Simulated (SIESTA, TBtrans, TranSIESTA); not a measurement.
# H2 in line between two Pt chains (relaxed at zero bias, lead layers held): electron transport, part 2 of 4

The experiment to be met: platinum break junctions in hydrogen at 4.2 K show a sharp histogram peak just below 1 G0, assigned to one H2 molecule in the contact (Measurement of the conductance of a hydrogen molecule (2002), arXiv cond-mat/0208407). Aim: the current through H2 in line between two Pt chains (relaxed at zero bias, lead layers held) as the bias grows, with the potential solved under bias. The current runs along the third cell vector; the first and last atoms are layers of the leads.

SIESTA 5.4.2, TranSIESTA 5.4.2 and TBtrans 5.4.2; PBE, numerical atomic orbitals (DZP), PseudoDojo norm-conserving files converted to PSML; Green functions with half-infinite leads (the session's first sound run).

So far. Step 2 (Relaxation with the leads held): The path lists 5 of the run's 6 geometries; the energy of the last one is missing from the table. From the first geometry to the last the energy changes by -0.812 eV. Step 3 (Bulk run of the lead): SIESTA lists orbital radii in bohr. The longest on the lead's atoms, 6.39 bohr, is 3.38 Å, so two such orbitals overlap up to 6.77 Å; the nearest atoms of layers two apart are 12.00 Å apart.

### Step 4. Self-consistent junction, 0 V, case first run

This step: PBE, numerical atomic orbitals (DZP), PseudoDojo norm-conserving files converted to PSML; open system by non-equilibrium Green functions (TranSIESTA 5.4.2).

System of this step: H2 in line between two Pt chains as built, then relaxed. The cell holds 14 atoms: 12 Pt and 2 H. Cell: a = 9.000 Å, b = 9.000 Å, c = 30.156 Å, α = 90.0°, β = 90.0°, γ = 90.0°. Regions: left electrode layer, 4 atoms (4 Pt); scattering region, 6 atoms (4 Pt and 2 H); right electrode layer, 4 atoms (4 Pt). Vacuum lies along a and b. The structure's axis is c.

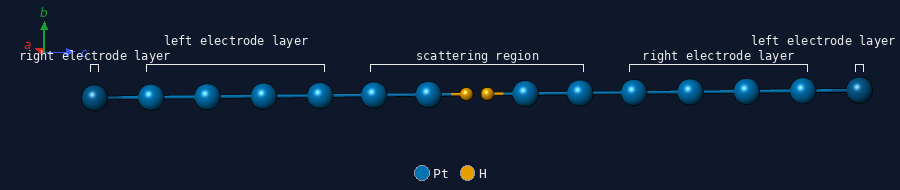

The cell of this step (platinum blue, hydrogen orange). Some periodic images of atoms are drawn too.

Now the junction itself. A periodic cycle gives a start, then the density is found from Green functions with open boundaries, summed on a complex contour that starts below the deepest valence shell.

DEV.fdf

```
SystemLabel DEV
NumberOfAtoms 14
NumberOfSpecies 2
%block ChemicalSpeciesLabel
  1 78 Pt
  2 1 H
%endblock ChemicalSpeciesLabel
LatticeConstant 1.0 Ang
%block LatticeVectors
  9.000000 0.000000 0.000000
  0.000000 9.000000 0.000000
  0.000000 0.000000 30.155600
%endblock LatticeVectors
AtomicCoordinatesFormat Ang
%block AtomicCoordinatesAndAtomicSpecies
  4.500000 4.500000 1.200000 1
  4.500000 4.500000 3.600000 1
  4.500000 4.500000 6.000000 1
  4.500000 4.500000 8.400000 1
  4.500000 4.500000 10.693269 1
  4.500000 4.500000 13.014258 1
  4.500000 4.500000 14.631070 2
  4.500000 4.500000 15.524540 2
  4.500000 4.500000 17.141349 1
  4.500000 4.500000 19.462319 1
  4.500000 4.500000 21.755600 1
  4.500000 4.500000 24.155600 1
  4.500000 4.500000 26.555600 1
  4.500000 4.500000 28.955600 1
%endblock AtomicCoordinatesAndAtomicSpecies
XC.Functional GGA
XC.Authors PBE
PAO.BasisSize DZP
PAO.EnergyShift 0.01 Ry
PAO.SplitNorm 0.15
Mesh.Cutoff 300 Ry
ElectronicTemperature 300 K
Spin non-polarized
MaxSCFIterations 200
SCF.MustConverge true
SCF.DM.Tolerance 0.002
SCF.H.Tolerance 0.03 eV
TS.SCF.DM.Tolerance 0.0001
TS.SCF.H.Tolerance 2.205e-04 Ry
SCF.Mixer.Method Pulay
SCF.Mixer.Weight 0.1
SCF.Mixer.History 10
WriteMullikenPop 1
%block kgrid.MonkhorstPack
  1 0 0 0.0
  0 1 0 0.0
  0 0 5 0.0
%endblock kgrid.MonkhorstPack
%block TS.Elecs
  Left
  Right
%endblock TS.Elecs
%block TS.Elec.Left
  HS ELEC.TSHS
  DM-init bulk
  chemical-potential Left
  semi-inf-direction -A3
  electrode-position 1
  bulk true
  Eta 0.0001 eV
  Out-of-core true
  tbt.Out-of-core false
%endblock TS.Elec.Left
%block TS.Elec.Right
  HS ELEC.TSHS
  DM-init bulk
  chemical-potential Right
  semi-inf-direction +A3
  electrode-position end -1
  bulk true
  Eta 0.0001 eV
  Out-of-core true
  tbt.Out-of-core false
%endblock TS.Elec.Right
%block TS.ChemPots
  Left
  Right
%endblock TS.ChemPots
%block TS.ChemPot.Left
  mu V/2
  contour.eq
    begin
      C-Left
      T-Left
    end
%endblock TS.ChemPot.Left
%block TS.Contour.C-Left
  part circle
  from -120.0 eV + V/2 to -10 kT + V/2
  points 40
  method g-legendre
%endblock TS.Contour.C-Left
%block TS.Contour.T-Left
  part tail
  from prev to inf
  points 10
  method g-fermi
%endblock TS.Contour.T-Left
%block TS.ChemPot.Right
  mu -V/2
  contour.eq
    begin
      C-Right
      T-Right
    end
%endblock TS.ChemPot.Right
%block TS.Contour.C-Right
  part circle
  from -120.0 eV - V/2 to -10 kT - V/2
  points 40
  method g-legendre
%endblock TS.Contour.C-Right
%block TS.Contour.T-Right
  part tail
  from prev to inf
  points 10
  method g-fermi
%endblock TS.Contour.T-Right
TS.Elecs.Neglect.Principal true
TS.Contours.Eq.Pole 2.5 eV
%block TS.Contours.nEq
  neq
%endblock TS.Contours.nEq
%block TS.Contour.nEq.neq
  part line
  from -|V|/2 - 5 kT to |V|/2 + 5 kT
  delta 0.02 eV
  method mid-rule
%endblock TS.Contour.nEq.neq
SaveElectrostaticPotential true
DM.UseSaveDM true
SolutionMethod transiesta
TS.Voltage 0 eV
TS.SCF.dQ.Converge false
TS.Contours.nEq.Eta 0.005 eV
```

On the command line:

```
$ OMP_NUM_THREADS=1 mpirun -n 4 siesta DEV.fdf > main.scf0.out
```

The log of the run:

```text
[set-up: chosen lines alone; mixer, timer, moment and ruler lines and repeats of a warning are left out throughout]
                           *  WELCOME TO SIESTA  *
reinit: Reading from file DEV.fdf
reinit: System Label: DEV
Semicore shell(s) with  8 electrons included in the valence for Pt
# WARNING: This information might be incomplete!
siesta: System type = chain
initatomlists: Number of atoms, orbitals, and projectors:     14   238   394
redata: Spin configuration                          = none
redata: Mesh Cutoff                                 =   300.0000 Ry
redata: Max. number of SCF Iter                     =      200
Total number of electrons:   218.000000
siesta: k-grid: Number of k-points = 3
ts: Voltage                                         =    0.0000 Volts
ts: Electronic temperature                          =  300.000000 K
ts: Solution method                                 =    BTD
ts:           >> Electrodes <<
ts: >> Left
ts:   Semi-infinite direction for electrode         = negative wrt. E3
ts:   Chemical shift                                =    0.000000 eV
ts:   Electronic temperature                        =  300.000000 K
ts:   Bulk H, S in electrode region                 =    T
ts: >> Right
ts:   Semi-infinite direction for electrode         = positive wrt. E3
ts:   Chemical shift                                =    0.000000 eV
ts:   Electronic temperature                        =  300.000000 K
ts:   Bulk H, S in electrode region                 =    T
ts:            >> Residual contour <<
ts:    Number of poles                              =   16
ts:          >> Equilibrium contour <<
 Left principal cell is perfect!
 Right principal cell is perfect!
Attempting to read DM, EDM from TSDE file... Failed...
Attempting to read DM from file... Failed...
transiesta: Initialization run using siesta
InitMesh: MESH = 96 x 96 x 320 = 2949120
InitMesh: Mesh cutoff (required, used) =   300.000   311.219 Ry
[...]
iscf     Eharris(eV)        E_KS(eV)     FreeEng(eV)     dDmax    Ef(eV) dHmax(eV)
   scf:    1   -42393.713201   -42549.750405   -42549.785566  1.848147 -1.608122 20.382255
   scf:    2   -42466.814584   -42544.385389   -42544.530956  0.709905 -2.216778 50.305560
   scf:    3   -42573.611724   -42559.846454   -42559.957216  0.142692 -2.288194 42.450530
   scf:    4   -40554.702222   -41832.242837   -41832.322865  2.409624 -3.964930167.099785
   scf:    5   -42731.648622   -42358.353430   -42358.494185  1.063211 -4.274211101.387473
   scf:    6   -42310.948364   -42358.717250   -42358.825195  1.014615 -4.326703112.474086
   scf:    7   -42377.198221   -42393.046844   -42393.214492  1.014740 -4.376899 97.223646
   scf:    8   -42518.008453   -42607.510493   -42607.576758  1.393907 -5.485345 17.650769
   scf:    9   -42613.529711   -42611.373130   -42611.448346  0.105505 -5.395924 13.091970
   scf:   10   -42615.146976   -42614.386885   -42614.476532  0.095019 -5.245115  4.676357
   scf:   11   -42615.137797   -42614.957287   -42615.046829  0.050369 -5.243586  5.493940
   scf:   12   -42614.213656   -42614.682613   -42614.771777  0.033448 -5.239563  6.737198
   scf:   13   -42615.318005   -42615.022445   -42615.111804  0.015534 -5.231078  5.537710
   scf:   14   -42615.872190   -42615.673441   -42615.763711  0.047489 -5.193467  1.410062
   scf:   15   -42615.222995   -42615.579122   -42615.666702  0.053245 -5.194843  2.432124
   scf:   16   -42615.769829   -42615.706070   -42615.794416  0.031772 -5.194999  1.048384
   scf:   17   -42615.589601   -42615.694077   -42615.781793  0.026862 -5.214772  1.193150
   scf:   18   -42615.717598   -42615.724897   -42615.813885  0.015309 -5.204689  0.162218
   scf:   19   -42615.725631   -42615.725771   -42615.814574  0.003980 -5.204343  0.090384
   scf:   20   -42615.725557   -42615.725717   -42615.814740  0.001405 -5.204312  0.021117
SCF Convergence by DM+H criterion
max |DM_out - DM_in|         :     0.0014049389
max |H_out - H_in|      (eV) :     0.0211167436
SCF cycle converged after 20 iterations
[...]
*  WELCOME TO TRANSIESTA  *
[...]
transiesta: Initializing bulk DM in electrodes.
[...]
transiesta: Charge distribution, target =    218.00000
Total charge                  [Q]  :    218.09953
Device                        [D]  :     73.14761
Left                          [E1] :    71.23929
Left                 / device [C1] :     0.85629
Right                         [E2] :    71.23929
Right                / device [C2] :     0.85635
Other                         [O]  :      0.76071
Excess charge                [dQ]  :  9.95339E-02
ts-q:         D        E1        C1        E2        C2         dQ
ts-q:    73.525    71.239     0.715    71.239     0.716  0.195E+00
[...]
iscf     Eharris(eV)        E_KS(eV)     FreeEng(eV)     dDmax    Ef(eV) dHmax(eV)
ts-scf:    1   -52502.160041   -52496.048152   -52496.048152  0.282385 -5.204312  2.607851
ts-q:    73.712    71.239     0.684    71.239     0.683  0.318E+00
ts-scf:    2   -52490.000756   -52493.157185   -52493.157185  0.042094 -5.204312  2.329840
ts-q:    73.399    71.239     0.679    71.239     0.680 -0.327E-02
ts-scf:    3   -52487.628223   -52490.552735   -52490.552735  0.036467 -5.204312  1.334303
ts-q:    73.593    71.239     0.637    71.239     0.640  0.108E+00
ts-scf:    4   -52483.615794   -52487.180906   -52487.180906  0.049317 -5.204312  1.243959
ts-q:    73.533    71.239     0.633    71.239     0.632  0.369E-01
ts-scf:    5   -52484.866562   -52486.058582   -52486.058582  0.021726 -5.204312  0.351073
ts-q:    73.508    71.239     0.629    71.239     0.629  0.505E-02
ts-scf:    6   -52484.571355   -52485.320339   -52485.320339  0.009734 -5.204312  0.227403
ts-q:    73.498    71.239     0.647    71.239     0.647  0.306E-01
ts-scf:    7   -52486.921575   -52486.121650   -52486.121650  0.022944 -5.204312  0.079050
ts-q:    73.473    71.239     0.645    71.239     0.645  0.279E-02
ts-scf:    8   -52485.365452   -52485.746274   -52485.746274  0.004889 -5.204312  0.150884
ts-q:    73.479    71.239     0.647    71.239     0.647  0.114E-01
ts-scf:    9   -52486.220660   -52485.983018   -52485.983018  0.001439 -5.204312  0.073212
ts-q:    73.489    71.239     0.649    71.239     0.649  0.257E-01
ts-scf:   10   -52486.714222   -52486.348162   -52486.348162  0.002182 -5.204312  0.058587
ts-q:    73.485    71.239     0.649    71.239     0.649  0.219E-01
ts-scf:   11   -52486.280204   -52486.314406   -52486.314406  0.000599 -5.204312  0.020426
ts-q:    73.485    71.239     0.648    71.239     0.648  0.210E-01
ts-scf:   12   -52486.235175   -52486.274843   -52486.274843  0.000226 -5.204312  0.011534
ts-q:    73.484    71.239     0.648    71.239     0.648  0.198E-01
ts-scf:   13   -52486.184432   -52486.229708   -52486.229708  0.000245 -5.204312  0.001660
ts-q:    73.484    71.239     0.648    71.239     0.648  0.198E-01
ts-scf:   14   -52486.227525   -52486.228612   -52486.228612  0.000012 -5.204312  0.000390
SCF Convergence by DM+H criterion
max |DM_out - DM_in|         :     0.0000122552
max |H_out - H_in|      (eV) :     0.0003903455
     Q(TS) - Q(dev)          :     0.0198452302
SCF cycle converged after 14 iterations
[...]
siesta: E_KS(eV) =           -42616.0605
[...]
Max    7.659337    constrained
[...]
Max    7.659337    constrained
[...]
transiesta: Charge distribution, target =    218.00000
Total charge                  [Q]  :    218.01985
Device                        [D]  :     73.48438
Left                          [E1] :    71.23929
Left                 / device [C1] :     0.64809
Right                         [E2] :    71.23929
Right                / device [C2] :     0.64809
Other                         [O]  :      0.76071
Excess charge                [dQ]  :  1.98452E-02
[...]
siesta: Final energy (eV):
siesta:  Band Struct. =   -7392.515288
siesta:       Kinetic =   12253.767613
siesta:       Hartree =   31177.048592
siesta:         Edftu =       0.000000
siesta:       Eso     =       0.000000
siesta:    Ext. field =       0.000000
siesta:         Exch. =   -7303.755843
siesta:         Corr. =    -455.535284
siesta:     Bulk bias =       0.000000
siesta:   Exch.-corr. =   -7759.291127
siesta:  Ion-electron =  -76441.669778
siesta:       Ion-ion =   -1845.915838
siesta:       Ekinion =       0.000000
siesta: D3 dispersion =       0.000000
siesta:         Total =  -42616.060538
ts:         E-dN  =       0.000000
ts:     Band Stru =   -2490.767854
ts:       Kinetic =    4114.078719
ts:      Ion-elec =  -78172.148958
ts:         Total =  -52486.228612
siesta:         Fermi =      -5.204312
siesta: Atomic forces (eV/Ang):
siesta:      1    0.000000    0.000000   -0.001641
siesta:      2   -0.000000   -0.000000   -0.015990
siesta:      3    0.000000   -0.000000    0.746030
siesta:      4   -0.000000   -0.000000    5.240368
siesta:      5   -0.000000   -0.000000   -7.659149
siesta:      6    0.000000    0.000000   -0.258414
siesta:      7    0.000000   -0.000000    0.118649
siesta:      8   -0.000000    0.000000   -0.118708
siesta:      9   -0.000000    0.000000    0.258097
siesta:     10    0.000000   -0.000000    7.659337
siesta:     11    0.000000   -0.000000   -5.240168
siesta:     12   -0.000000   -0.000000   -0.746010
siesta:     13    0.000000   -0.000000    0.015975
siesta:     14   -0.000000   -0.000000    0.001628
siesta: ----------------------------------------
siesta:    Tot    0.000000   -0.000000    0.000005
[...]
WARNING: BASIS_ENTHALPY and BASIS_HARRIS_ENTHALPY files are deprecated. They will be removed in future releases.
[...]
Mulliken Atomic Populations:
Atom #   charge [q] valence [e]  Species
     1     0.000000   18.000000  Pt
     2     0.000000   18.000000  Pt
     3    -0.004343   18.004343  Pt
     4     0.060656   17.939344  Pt
     5    -0.021823   18.021823  Pt
     6     0.119310   17.880690  Pt
     7    -0.163731    1.163731  H
     8    -0.163731    1.163731  H
     9     0.119317   17.880683  Pt
    10    -0.021811   18.021811  Pt
    11     0.060653   17.939347  Pt
    12    -0.004342   18.004342  Pt
    13    -0.000000   18.000000  Pt
    14    -0.000000   18.000000  Pt
--------------------
 Total    -0.019845
[...]
dhscf: Vacuum level (max, mean) =    0.192023    0.081271 eV
[...]
Job completed
Job completed
```

It took 21 s on 4 MPI ranks of Arm Neoverse V2, shared host; peak memory 1 GiB.

This step gave:

```
orbitals                         : 238
excess charge of the open region : 0.0198 e
```

The open region is not held to a fixed charge; it ends 0.020 electron over neutrality, which is small.

### Step 5. T(E) at 0 V, case first run

This step: PBE, numerical atomic orbitals (DZP), PseudoDojo norm-conserving files converted to PSML; open system by non-equilibrium Green functions (TBtrans 5.4.2).

With the Hamiltonian fixed, the transmission follows on an energy grid along the real axis; no further self-consistency is needed.

TBT.fdf

```
TS.Voltage 0 eV
%block TBT.k
  1 0 0 0.0
  0 1 0 0.0
  0 0 1 0.0
%endblock TBT.k
%block TBT.Contour.line
  from -2.0125 eV to 2.0125 eV
  delta 0.025 eV
  method mid-rule
%endblock TBT.Contour.line
TBT.T.Bulk true
TBT.DOS.Gf true
TBT.T.Eig 3
TBT.Elecs.Eta 0.0001 eV
TBT.DOS.A true
TBT.Current.Orb true
%include DEV.fdf
```

On the command line:

```
$ OMP_NUM_THREADS=1 mpirun -n 4 tbtrans TBT.fdf > main.tbt0.out
```

The log of the run:

```text
[set-up: chosen lines alone; mixer, timer, moment and ruler lines and repeats of a warning are left out throughout]
                           *  WELCOME TO TBtrans  *
reinit: Reading from file TBT.fdf
reinit: System Label: DEV
tbt: Number of transport k-points = 1
tbt: Electronic temperature (reference)             =  300.0000 K
tbt: No applied bias
tbt:           >> Electrodes <<
tbt: >> Left
tbt:   Chemical shift                               =    0.000000 eV
tbt:   Electronic temperature                       =  300.000000 K
tbt:   Electrode self-energy imaginary Eta          =  0.1000E-03 eV
tbt: >> Right
tbt:   Chemical shift                               =    0.000000 eV
tbt:   Electronic temperature                       =  300.000000 K
tbt:   Electrode self-energy imaginary Eta          =  0.1000E-03 eV
ts:              >> TBtrans contour <<
 Left principal cell is perfect!
 Right principal cell is perfect!
Region (6): [A]-device
  [ 5 -- 10 ]
  [ 1 -- 4 ]
  [ 5 -- 6 ]
  [ 11 -- 14 ]
  [ 9 -- 10 ]
Region (3): [TRI] device region
tbt: [memory] sum of electrode and sparse: 1.018 MB
tbt: Estimated file size of DEV.TBT.nc: 3.527 MB
[...]
Currents (ensure entire Fermi function window):
Left -> Right, V [V] / I [A]:  0.00000     V /  0.00000     A
Left -> Right, V [V] / P [W]:  0.00000     V /  0.00000     W
```

Run time: 2.5 s. Hardware: 4 MPI ranks; peak memory 0.18 GiB.

Numbers from this step:

| Item | Value |
| --- | --- |
| transmission at the Fermi level | 0.9390 |
| open channels of the lead | 3.998 |
| conductance | 0.9402 G₀ |
| thermopower | -1.865 μV/K |

One spin. The transmission by energy, zero at the Fermi level:

| energy (eV) | transmission |
| --- | --- |
| -2.000 | 0.997 |
| -1.800 | 1.02 |
| -1.600 | 1.03 |
| -1.400 | 1.04 |
| -1.200 | 1.04 |
| -1.150 | 1.04 |
| -1.000 | 1.04 |
| -0.800 | 1.02 |
| -0.600 | 0.978 |
| -0.400 | 0.930 |
| -0.200 | 0.913 |
| 0.000 | 0.939 |
| 0.200 | 1.01 |
| 0.300 | 1.09 |
| 0.400 | 0.677 |
| 0.600 | 0.915 |
| 0.700 | 1.06 |
| 0.800 | 0.874 |
| 1.000 | 0.942 |
| 1.200 | 0.978 |
| 1.400 | 0.994 |
| 1.600 | 1.000 |
| 1.800 | 0.999 |
| 2.000 | 0.996 |

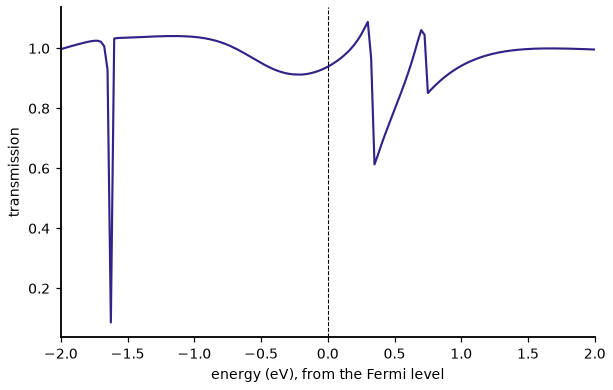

Transmission against energy.

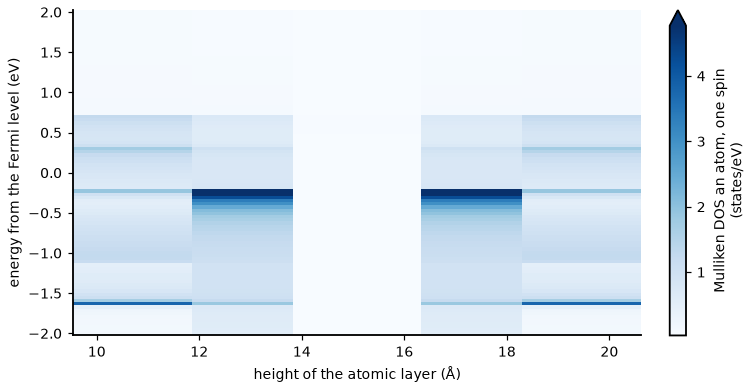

Mulliken DOS an atom, one spin over height of the atomic layer and energy from the Fermi level.

One spin. The open channels of the lead by energy, zero at the Fermi level:

| energy (eV) | open channels of the lead |
| --- | --- |
| -2.0000 | 3.00 |
| -1.7500 | 3.00 |
| -1.5000 | 4.00 |
| -1.2500 | 4.00 |
| -1.0000 | 5.99 |
| -0.7500 | 5.99 |
| -0.5000 | 5.99 |
| -0.2500 | 5.99 |
| 0.0000 | 4.00 |
| 0.2500 | 4.00 |
| 0.5000 | 3.00 |
| 0.7500 | 1.000 |
| 1.0000 | 1.000 |
| 1.2500 | 1.000 |
| 1.5000 | 1.000 |
| 1.7500 | 1.000 |
| 2.0000 | 1.000 |

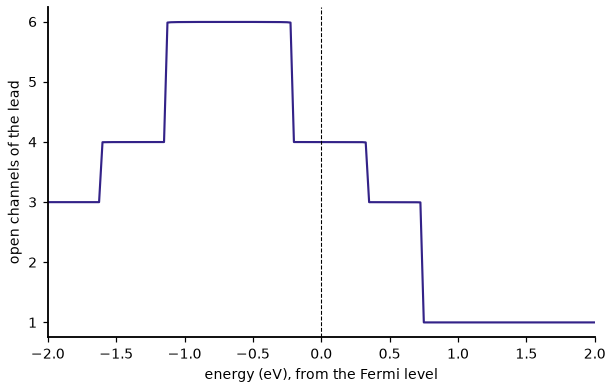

Open channels of the lead, plotted against energy.

The density of states, device has structure finer than the step of the table below, so its rows give means over 0.25 eV, whole bins alone (the curve runs from -2 to 2 eV). Peaks (eV: height): -1.625: 11.3, -0.225: 15.8, 0.325: 8.56.

One spin; device region. Table of density of states, device by energy, zero at the Fermi level; means over each step:

| energy (eV) | density of states, device (states/eV) |
| --- | --- |
| -1.75 | 2.47 |
| -1.50 | 4.38 |
| -1.25 | 3.20 |
| -1.00 | 4.74 |
| -0.75 | 4.75 |
| -0.50 | 5.56 |
| -0.25 | 8.58 |
| 0.00 | 3.25 |
| 0.25 | 4.58 |
| 0.50 | 3.09 |
| 0.75 | 2.02 |
| 1.00 | 0.466 |
| 1.25 | 0.409 |
| 1.50 | 0.371 |
| 1.75 | 0.346 |

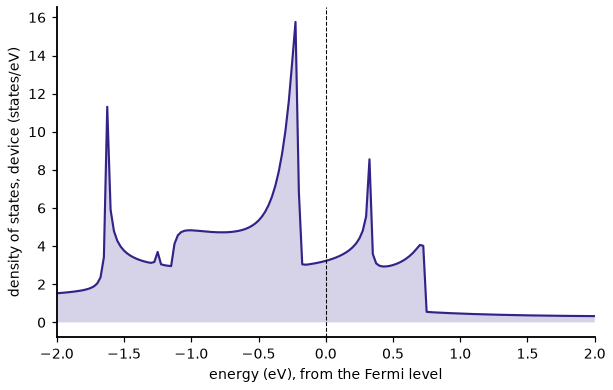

Density of states, device, plotted against energy.

The eigenchannel transmission by energy, zero at the Fermi level:

| energy (eV) | channel 1 | channel 2 | channel 3 |
| --- | --- | --- | --- |
| -2.0000 | 0.982 | 0.00783 | 0.00783 |
| -1.7500 | 1.000 | 0.0127 | 0.0127 |
| -1.5000 | 0.999 | 0.0178 | 0.0178 |
| -1.2500 | 0.997 | 0.0213 | 0.0213 |
| -1.0000 | 0.991 | 0.0224 | 0.0224 |
| -0.7500 | 0.963 | 0.0222 | 0.0222 |
| -0.5000 | 0.902 | 0.0219 | 0.0219 |
| -0.2500 | 0.862 | 0.0225 | 0.0225 |
| 0.0000 | 0.882 | 0.0253 | 0.0253 |
| 0.2500 | 0.970 | 0.0325 | 0.0325 |
| 0.5000 | 0.688 | 0.0539 | 0.0539 |
| 0.7500 | 0.851 | 4.4e-7 | 4.4e-7 |
| 1.0000 | 0.942 | 1.6e-10 | 1.6e-10 |
| 1.2500 | 0.983 | 1.8e-11 | 1.8e-11 |
| 1.5000 | 0.998 | 5.1e-12 | 5.1e-12 |
| 1.7500 | 1.000 | 2.2e-12 | 2.2e-12 |
| 2.0000 | 0.996 | 1.4e-12 | 1.4e-12 |

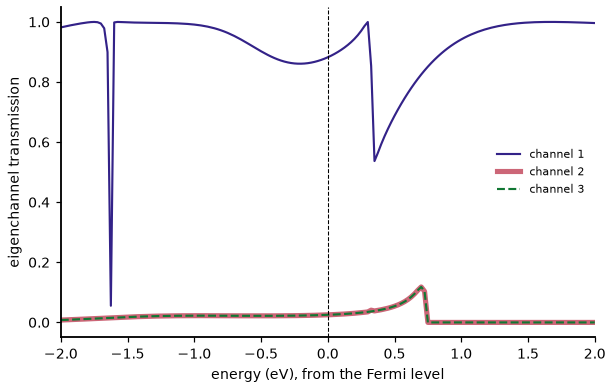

Eigenchannel transmission, plotted against energy.

The conductance is 0.940 G0. The largest eigenchannels at the Fermi level pass 0.88, 0.025 and 0.025. By hand: With G0 = 2e²/h = 77.48 µS, G = 0.940 × 77.48 µS = 72.9 µS, a resistance of 13.7 kΩ. Mott's formula S = −(π²k²T/3e) d ln T/dE has the factor 7.33 µV/K × eV at 300 K; T(−0.05 eV) = 0.9285 and T(+0.05 eV) = 0.9522 give a slope of 0.253 per eV and S ≈ -1.85 µV/K, against -1.86 from the full integral.

(Part 2 of 4 ends here.)

[Logs are printed without paths, hosts, clocks, repeated set-up lines and the standing remarks that a program may print on its own settings, such as how far it seeks lower states.]

[Hosts, paths, dates, database ids (printed as entryN), source tags and the programs' standing remarks are cut or masked in the printed files.]

[The hand estimate by Mott's formula is printed only where it lies within 25 % of the full integral.]
